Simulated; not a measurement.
# Preparing CdS (P6_3mc) as a host crystal, part 2 of 2

Aim: the runs on the perfect crystal CdS (P6_3mc) that a defect calculation needs first.

Plane-wave PAW DFT, r2SCAN; relaxation of the host's cell and atoms; PAW set soft_1 (the session's first sound run).

So far. Step 3 (Dielectric tensors of the host): The principal values of the electronic dielectric tensor are 6.29, 6.29 and 6.38. The principal values of the static dielectric tensor are 9.82, 9.82 and 10.49.

## Step 6: Defect free supercell relaxed from its symmetric sites

This cell, the one that will hold the defects, is built from the relaxed host. Its coarser k-points can move the atoms a little, so it is relaxed from the symmetric sites, as the reference for the test of stability.

This step: plane-wave PAW DFT, r2SCAN; relaxation of the defect-free supercell from its symmetric sites; PAW set soft_1.

Contents of pristine.symmetric/input.yaml:

```yaml
crystal:
  lattice:
    - [12.4916781419, -8.65e-08, 0.0]
    - [-6.245838996, 10.81811065, 0.0]
    - [0.0, 0.0, 13.5350159308]
  atoms:
    - { symbol: Cd, position: [0.2222222222, 0.1111111111, 0.2500526124] }
    - { symbol: Cd, position: [0.1111111111, 0.2222222222, 5.26124e-05] }
    - { symbol: S, position: [0.2222222222, 0.1111111111, 0.4384473876] }
    - { symbol: S, position: [0.1111111111, 0.2222222222, 0.1884473876] }
    - { symbol: Cd, position: [0.2222222222, 0.1111111111, 0.7500526124] }
    - { symbol: Cd, position: [0.1111111111, 0.2222222222, 0.5000526124] }
    - { symbol: S, position: [0.2222222222, 0.1111111111, 0.9384473876] }
    - { symbol: S, position: [0.1111111111, 0.2222222222, 0.6884473876] }
    - { symbol: Cd, position: [0.2222222222, 0.4444444444, 0.2500526124] }
    - { symbol: Cd, position: [0.1111111111, 0.5555555556, 5.26124e-05] }
    - { symbol: S, position: [0.2222222222, 0.4444444444, 0.4384473876] }
    - { symbol: S, position: [0.1111111111, 0.5555555556, 0.1884473876] }
    - { symbol: Cd, position: [0.2222222222, 0.4444444444, 0.7500526124] }
    - { symbol: Cd, position: [0.1111111111, 0.5555555556, 0.5000526124] }
    - { symbol: S, position: [0.2222222222, 0.4444444444, 0.9384473876] }
    - { symbol: S, position: [0.1111111111, 0.5555555556, 0.6884473876] }
    - { symbol: Cd, position: [0.2222222222, 0.7777777778, 0.2500526124] }
    - { symbol: Cd, position: [0.1111111111, 0.8888888889, 5.26124e-05] }
    - { symbol: S, position: [0.2222222222, 0.7777777778, 0.4384473876] }
    - { symbol: S, position: [0.1111111111, 0.8888888889, 0.1884473876] }
    - { symbol: Cd, position: [0.2222222222, 0.7777777778, 0.7500526124] }
    - { symbol: Cd, position: [0.1111111111, 0.8888888889, 0.5000526124] }
    - { symbol: S, position: [0.2222222222, 0.7777777778, 0.9384473876] }
    - { symbol: S, position: [0.1111111111, 0.8888888889, 0.6884473876] }
    - { symbol: Cd, position: [0.5555555556, 0.1111111111, 0.2500526124] }
    - { symbol: Cd, position: [0.4444444444, 0.2222222222, 5.26124e-05] }
    - { symbol: S, position: [0.5555555556, 0.1111111111, 0.4384473876] }
    - { symbol: S, position: [0.4444444444, 0.2222222222, 0.1884473876] }
    - { symbol: Cd, position: [0.5555555556, 0.1111111111, 0.7500526124] }
    - { symbol: Cd, position: [0.4444444444, 0.2222222222, 0.5000526124] }
    - { symbol: S, position: [0.5555555556, 0.1111111111, 0.9384473876] }
    - { symbol: S, position: [0.4444444444, 0.2222222222, 0.6884473876] }
    - { symbol: Cd, position: [0.5555555556, 0.4444444444, 0.2500526124] }
    - { symbol: Cd, position: [0.4444444444, 0.5555555556, 5.26124e-05] }
    - { symbol: S, position: [0.5555555556, 0.4444444444, 0.4384473876] }
    - { symbol: S, position: [0.4444444444, 0.5555555556, 0.1884473876] }
    - { symbol: Cd, position: [0.5555555556, 0.4444444444, 0.7500526124] }
    - { symbol: Cd, position: [0.4444444444, 0.5555555556, 0.5000526124] }
    - { symbol: S, position: [0.5555555556, 0.4444444444, 0.9384473876] }
    - { symbol: S, position: [0.4444444444, 0.5555555556, 0.6884473876] }
    - { symbol: Cd, position: [0.5555555556, 0.7777777778, 0.2500526124] }
    - { symbol: Cd, position: [0.4444444444, 0.8888888889, 5.26124e-05] }
    - { symbol: S, position: [0.5555555556, 0.7777777778, 0.4384473876] }
    - { symbol: S, position: [0.4444444444, 0.8888888889, 0.1884473876] }
    - { symbol: Cd, position: [0.5555555556, 0.7777777778, 0.7500526124] }
    - { symbol: Cd, position: [0.4444444444, 0.8888888889, 0.5000526124] }
    - { symbol: S, position: [0.5555555556, 0.7777777778, 0.9384473876] }
    - { symbol: S, position: [0.4444444444, 0.8888888889, 0.6884473876] }
    - { symbol: Cd, position: [0.8888888889, 0.1111111111, 0.2500526124] }
    - { symbol: Cd, position: [0.7777777778, 0.2222222222, 5.26124e-05] }
    - { symbol: S, position: [0.8888888889, 0.1111111111, 0.4384473876] }
    - { symbol: S, position: [0.7777777778, 0.2222222222, 0.1884473876] }
    - { symbol: Cd, position: [0.8888888889, 0.1111111111, 0.7500526124] }
    - { symbol: Cd, position: [0.7777777778, 0.2222222222, 0.5000526124] }
    - { symbol: S, position: [0.8888888889, 0.1111111111, 0.9384473876] }
    - { symbol: S, position: [0.7777777778, 0.2222222222, 0.6884473876] }
    - { symbol: Cd, position: [0.8888888889, 0.4444444444, 0.2500526124] }
    - { symbol: Cd, position: [0.7777777778, 0.5555555556, 5.26124e-05] }
    - { symbol: S, position: [0.8888888889, 0.4444444444, 0.4384473876] }
    - { symbol: S, position: [0.7777777778, 0.5555555556, 0.1884473876] }
    - { symbol: Cd, position: [0.8888888889, 0.4444444444, 0.7500526124] }
    - { symbol: Cd, position: [0.7777777778, 0.5555555556, 0.5000526124] }
    - { symbol: S, position: [0.8888888889, 0.4444444444, 0.9384473876] }
    - { symbol: S, position: [0.7777777778, 0.5555555556, 0.6884473876] }
    - { symbol: Cd, position: [0.8888888889, 0.7777777778, 0.2500526124] }
    - { symbol: Cd, position: [0.7777777778, 0.8888888889, 5.26124e-05] }
    - { symbol: S, position: [0.8888888889, 0.7777777778, 0.4384473876] }
    - { symbol: S, position: [0.7777777778, 0.8888888889, 0.1884473876] }
    - { symbol: Cd, position: [0.8888888889, 0.7777777778, 0.7500526124] }
    - { symbol: Cd, position: [0.7777777778, 0.8888888889, 0.5000526124] }
    - { symbol: S, position: [0.8888888889, 0.7777777778, 0.9384473876] }
    - { symbol: S, position: [0.7777777778, 0.8888888889, 0.6884473876] }
basis:
  ecutwfc: 500
  xc_grid: 2
hamiltonian:
  xc: r2scan
  pseudopotentials: { kind: paw, paw: { folder: soft_1 } }
kpoints:
  mp_grid: { grid: [1, 1, 1], shift: [0.25, 0.25, 0.25] }
scf:
  occupations: { method: fermi_dirac, width: 0.01 }
  max_iter: 80
output:
  forces: true
relax:
  f_tol: 0.01
  max_steps: 60
  escape_saddle: false
checkpoint:
  write: "../pristine.symmetric.run"
  compress: false
  write_wavefunctions: false
  write_every: 100000
```

The run is started by

```
$ dft run input.yaml --threads 32 --pin off --max-ram 56524MiB --backend cuda --events-out ev --progress --plain --runs-dir out --max-vram 78GiB
```

The program printed:

```text
[...]
Crystal: 72 atoms, lattice volume = 1829.073 Å³
Basis set: ecut = 500 eV, 46549 PW (Γ), exchange–correlation on 192×192×200 points (8 copies of the dense FFT grid, shifted against one another)
Bands: 562, of which v1, the nominal top of the filled ones, is band 468 counted from 1 (467 counted from 0)
[...]
k-points: 1
[...]
SCF iter   7: F=-330325.102042 eV  HF=-330325.102041 eV  |F-HF|=9.89e-7  |Δ(HF+E_count)|=   3.29e-5  Δρ=9.11e-6  dr2=1.90e-6  dr2_τ=7.46e-8  ethr=2.67e-10  ⟨swp⟩=3.0  Hψ=2114  notcnv=0
SCF 1 converged in 7 iterations: F = -330325.102042 eV  dr2 = 1.90e-6
[...]
relax step   1: F+E_penalty+E_count = -330325.10204164 eV  Δ(F+E_penalty+E_count) = +0.000e0 eV  max|allowed force component| = 1.741e-2 eV/Å  Δτ_max = 0.0000 Å  (7 SCF iters, dr2 threshold 2.50e-6 eV [...]
[...]
SCF iter   1: F=—  HF=-330325.050912 eV  |F-HF|=—  |Δ(HF+E_count)|=         —  Δρ=4.18e-4  dr2=1.97e-3  dr2_τ=7.17e-2  ethr=1.75e-7  ⟨swp⟩=3.0  Hψ=1593  notcnv=0  defer=70
automatic band count: iteration 1 solves 542 bands in place of 562: the levels show a gap, and the empty bands left out lie too high to hold charge; the band table lists the bands solved (type scf.n_e [...]
[...]
relax step   2: F+E_penalty+E_count = -330325.10455397 eV  Δ(F+E_penalty+E_count) = -2.512e-3 eV  max|allowed force component| = 7.701e-3 eV/Å  Δτ_max = 0.0043 Å  (6 SCF iters, accepted)
[...]
SCF 3 converged in 2 iterations: F = -330325.104554 eV  dr2 = 1.07e-8
SCF converged after 2 iterations
[...]
```

Elapsed: 3.1 s, on 1 × NVIDIA GB200 with 32 threads of Arm Neoverse V2, shared host; peak memory 1.6 GiB; 8.9 s of CPU time.

No atom moved by 0.005 Å in the relaxation.

## Step 7: Defect free supercell relaxed from displaced atoms

This step: plane-wave PAW DFT, r2SCAN; relaxation of the defect-free supercell from random displacements, a test of the host's stability; PAW set soft_1.

pristine.rattled/input.yaml, as its differences from pristine.symmetric/input.yaml of step 6:

```diff
@@ -93,6 +93,6 @@
   f_tol: 0.01
-  max_steps: 60
-  escape_saddle: false
+  max_steps: 120
+  random_displacement: { amplitude: 0.08, seed: 6503 }
 checkpoint:
-  write: "../pristine.symmetric.run"
+  write: "../pristine.rattled.run"
   compress: false
```

The program printed:

```text
[...]
Crystal: 72 atoms, lattice volume = 1829.073 Å³
Basis set: ecut = 500 eV, 46549 PW (Γ), exchange–correlation on 192×192×200 points (8 copies of the dense FFT grid, shifted against one another)
Bands: 562, of which v1, the nominal top of the filled ones, is band 468 counted from 1 (467 counted from 0)
[...]
k-points: 1
[...]
SCF iter   8: F=-330323.820185 eV  HF=-330323.820185 eV  |F-HF|=3.38e-7  |Δ(HF+E_count)|=   1.87e-6  Δρ=6.20e-6  dr2=6.45e-7  dr2_τ=3.76e-8  ethr=2.67e-10  ⟨swp⟩=4.0  Hψ=1710  notcnv=0
SCF 1 converged in 8 iterations: F = -330323.820185 eV  dr2 = 6.45e-7
[...]
relax step   1: F+E_penalty+E_count = -330323.82018486 eV  Δ(F+E_penalty+E_count) = +0.000e0 eV  max|allowed force component| = 8.836e-1 eV/Å  Δτ_max = 0.0000 Å  (8 SCF iters, dr2 threshold 2.50e-6 eV [...]
[...]
SCF iter   1: F=—  HF=-330318.425696 eV  |F-HF|=—  |Δ(HF+E_count)|=         —  Δρ=6.60e-3  dr2=5.32e-1  dr2_τ=1.39e1  ethr=5.68e-5  ⟨swp⟩=2.0  Hψ=1946  notcnv=0  defer=70
[...]
relax step   4: F+E_penalty+E_count = -330325.10461887 eV  Δ(F+E_penalty+E_count) = -2.464e-7 eV  max|allowed force component| = 9.042e-3 eV/Å  Δτ_max = 0.0000 Å  (3 SCF iters, accepted)
[...]
SCF 5 converged in 2 iterations: F = -330325.104619 eV  dr2 = 8.26e-9
SCF converged after 2 iterations
[...]
```

Run time: 4.3 s. Hardware: 1 × NVIDIA GB200 with 32 threads; peak memory 1.6 GiB.

Relaxation path:

```csv
step,energy less that of the first step (eV),largest force component (eV/Å)
1,0.0000,0.8836
2,-1.1526,0.3142
3,-1.2844,0.0089
4,-1.2844,0.0090
```

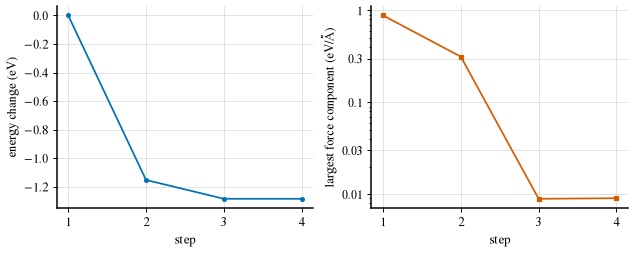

Energy and largest force along the relaxation.

The atoms that moved most (Å, from the sites as typed, ahead of the random displacement, the mean shift of all atoms taken out):

```csv
atom,dx,dy,dz,length
Cd18,-0.014,0.010,-0.004,0.018
Cd37,0.016,-0.005,0.003,0.017
Cd53,0.016,-0.003,-0.005,0.017
Cd14,-0.014,0.008,0.000,0.016
Cd25,0.013,-0.009,-0.004,0.016
Cd22,-0.015,0.003,0.004,0.016
Cd45,0.015,-0.003,-0.004,0.016
Cd61,0.014,-0.004,-0.003,0.015
```

The relaxation ends 18 meV an atom lower than the displaced start, with a largest force component of 0.0090 eV/Å.

## Step 8: Summary of results

- primitive cell vectors, lengths: 4.164, 4.164, 6.768 Å
- electronic dielectric constant: principal values (6.29, 6.29, 6.38)
- static dielectric constant: principal values (9.82, 9.82, 10.49)
- gap on the k-mesh of the response run (PBEsol): 1.03 eV
- supercell relaxed in its symmetry less the displaced and relaxed one: 0.000 eV
- energy an atom at one point at (¼, ¼, ¼) less that on the dense mesh: -0.011 eV

What this shows: Step 7: The energy fell by 1.284 eV from the randomly displaced start; against the sites as typed, Cd18 ends farthest off, by 0.02 Å, once the mean shift is taken out. The displaced cell ends within 0.01 eV of the symmetric one relaxed in its symmetry, so no lower structure shows in this supercell. The k-mesh can miss the band edges, so this gap is an upper bound at this level. All at zero temperature.

[Logs are printed without paths, hosts, clocks, repeated set-up lines and the standing remarks that a program may print on its own settings, such as how far it seeks lower states.]

[Hosts, paths, dates, database ids (printed as entryN), source tags and the programs' standing remarks are cut or masked in the printed files.]

[Runs of the host that timed out are not shown.]

[For some hosts the program warned that the k-mesh of the response run may be too coarse for force constants and the static dielectric constant; such warnings are not always shown.]

[The program warned that the k-mesh of a response run behind this text may be too coarse: force constants, and the static dielectric constant and all else formed from them, are not shown converged.]
